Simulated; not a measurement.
# Where the states of ZnS lie

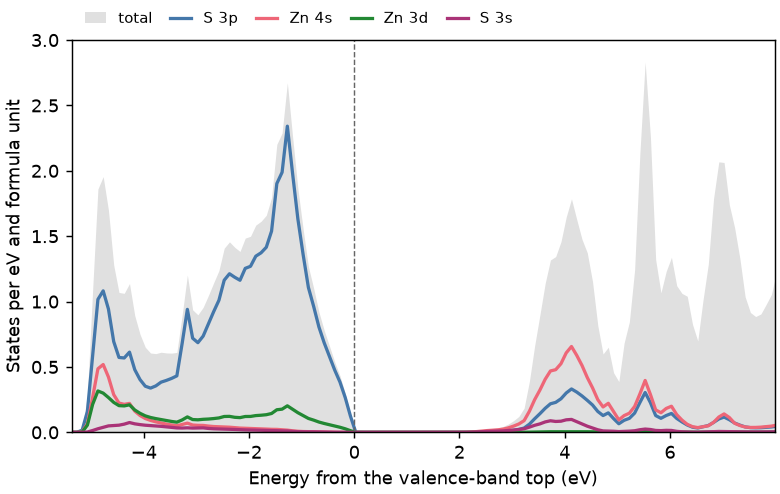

ZnS, hexagonal, space group P6₃mc (No. 186), with a = 3.811 Å and c = 6.234 Å. An LDA calculation by the program (a plane-wave cutoff of 420 eV and 12 × 12 × 4 k-points); the density of states was taken on 12 × 12 × 8 k-points. Zero is the top of the valence band. Bands go on below the plot. Much of the empty weight without a curve is what the projection leaves unassigned; the run counts them as Zn 4p, though other empty shells have a part in them.

At the top of the valence band, within 1 eV of its edge, the states are mostly S 3p (88 %). The gap is 2.0 eV wide. The tallest filled peak in the plot stands near −1.3 eV and is mainly S 3p (87 %).

LDA as a rule gives too small a gap.

The run (SCF, bands and DOS, LDA, ZnS, 4 atoms, k-mesh 12×12×4, cutoff 420 eV, dense mesh 12×12×8) took 23 s on 2 threads of Arm Neoverse V1, shared host.
